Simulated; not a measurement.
# Atoms in V₄GaSe₈

V₄GaSe₈ (space group F4̄3m, No. 216), a = 10.048 Å. This is the relaxed structure, by PBEsol.

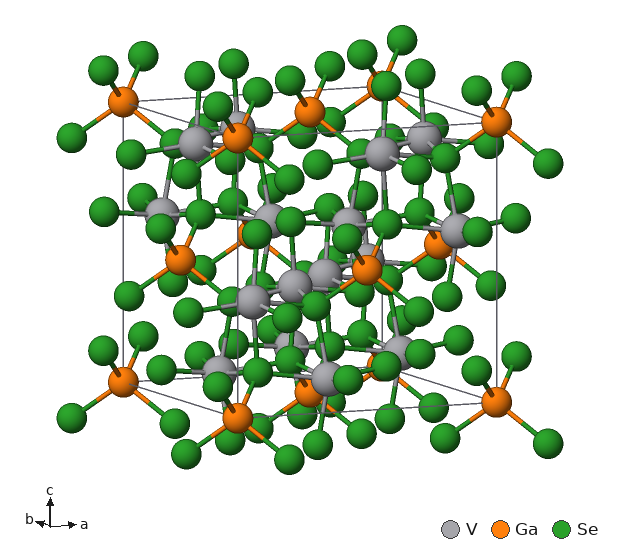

Thin lines mark the conventional cell. Atoms beyond the cell are drawn where they complete the neighbours of those inside.

**How many Se atoms surround each V, and how far away?** Six Se, three at 2.41 Å and three at 2.64 Å.

**How many Se atoms surround each Ga, and how are they arranged?** Four Se, at the corners of a regular tetrahedron, 2.40 Å away.

Measured cost: 2.8 min on 4 threads of Arm Neoverse V1, shared host (cell relaxation, PBEsol, spin-polarised, V4GaSe8, 13 atoms, k-mesh 5×5×5, cutoff 420 eV).
